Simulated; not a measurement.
**AlAs (singlet): trial inputs and their diagnosis at distance Al1–As2 = 4.045 Å**

2 inputs are run for AlAs (singlet) as typed; the log has to tell whether the result can be used and what must change.

The runs use an electronic-structure code, Gaussian basis; the settings change from run to run.

23 further runs of the same task are left out: 19 that didn't finish, 4 set aside as unsound or not needed.

### 1 The system

The geometry derives from a PBE0/def2-TZVP stationary point (not a proven minimum). One bond is set to the value named and the two fragments are kept rigid. No spin-orbit coupling is included. The filled d shell of As may be among the frozen orbitals whatever the setting's name suggests; the logs give the count.

2 atoms, charge 0, spin multiplicity 1.

Atoms are counted from 1 here; the program's logs count them from 0.

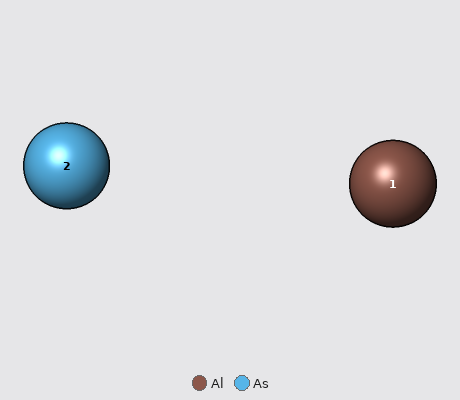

The geometry (aluminium brown, arsenic blue); atoms are numbered from 1 in the order of the file.

### 2 Input 1

in.yaml reads:

```yaml
crystal:
  periodic: [false, false, false]
  atoms:
    - {symbol: Al, position_ang: [0.000000, 0.000000, 0.000000]}
    - {symbol: As, position_ang: [0.000000, 0.000000, 4.045000]}
basis:
  gaussian: {orbitals: def2-SVPD}
correlation: {active_space: {window: {electrons: 2, orbitals: 2}, places: [1, 2]}}
```

Run with:

```console
dft run in.yaml --threads 1 --pin off --events-out ev --progress --plain --max-ram 2393MiB
```

The program printed:

```text
Error: invalid value for `correlation.active_space`: name one of window, places and ras
```

Wall time 0.03 s (1 thread of Arm Neoverse N1, shared host).

Diagnosis: The run was refused. The active space is defined twice. Fix: keep one definition.

### 3 Input 2

in.yaml reads:

```yaml
crystal:
  periodic: [false, false, false]
  atoms:
    - {symbol: Al, position_ang: [0.000000, 0.000000, 0.000000]}
    - {symbol: As, position_ang: [0.000000, 0.000000, 4.045000]}
basis:
  gaussian: {orbitals: cc-pVTZ}
magnetization: {spin_polarized: false, initial_magnetization: 4}
correlation: {method: ccsd, electrons: outside_noble_gas}
output: {forces: true}
```

The command is unchanged.

The program printed, cut to the lines that bear on the results:

```text
Functional definition: HF
  name "HF"
  cite "Fock, Z. Phys. 61, 126 (1930) doi:10.1007/BF01340294"
  parent pbe
[...]
500 factors; integrals over basis functions are off by at most 1.1e-3 eV
[...]
mean field -67378.40352331 eV, -2476.1106587594 hartree, gradient 2.7e-6 eV, S^2 6.000000; 9 other end points of the search recorded, 0 dependent functions left out
[...]
determinant -67378.40352331 eV, -2476.1106587594 hartree, with singles and doubles -67382.33046276 eV, -2476.2549711223 hartree
determinant -67378.20087254 eV, -2476.1032114808 hartree, with singles and doubles -67382.15199138 eV, -2476.2484124201 hartree
determinant -67378.40352331 eV, -2476.1106587594 hartree, with singles and doubles -67382.28217919 eV, -2476.2531967341 hartree
determinant -67378.20087254 eV, -2476.1032114808 hartree, with singles and doubles -67382.10334765 eV, -2476.2466247960 hartree
19 core orbitals not correlated: weight in the atoms' cores, before any rotation towards them, 1.000 or more for the frozen orbitals, at most 0.000 for the correlated occupied ones
reference -67378.40352331 eV, -2476.1106587594 hartree; 6, 2 occupied and 52, 56 virtual orbitals, 500 factors
second order -3.03817562 eV of doubles, -0.06371695 eV of singles
cycle   1  -3.87865657 eV  change   -6.8e-7 eV  update   2.8e-6
[...]
cycle   6  -3.87865728 eV  change    2.9e-8 eV  update   9.2e-8
[...]
Total energy: -67382.28218059 eV, -2476.2531967856 hartree
Atom 0 at     0.000000     0.000000     0.000000 Å, force     0.000000    -0.000000     0.026210 eV/Å
Atom 1 at     0.000000     0.000000     4.045000 Å, force    -0.000000     0.000000    -0.026210 eV/Å
Dipole moment:    -0.000000     0.000000     0.059363 e Å
```

Run time: 26 s. Hardware: 1 thread of Arm Neoverse N1, shared host.

What is wrong: The run converged, which proves nothing about the input. Far too many unpaired electrons are asked for. Its energy belongs to the state of multiplicity 5, not to the singlet that was meant. To mend it, set initial_magnetization to that of the wanted state.

### 4 Summary

```
input                  level      ended                                          cause    time
    1  CASSCF(2,2)/def2-SVPD    refused              the active space is defined twice  0.03 s
    2   CCSD on ROHF/cc-pVTZ  converged  far too many unpaired electrons are asked for    26 s
```

1 refused, 1 converged. The input that converges on a wrong geometry or spin is the dangerous one: no error points at it, so geometry and ⟨S²⟩ have to be checked.
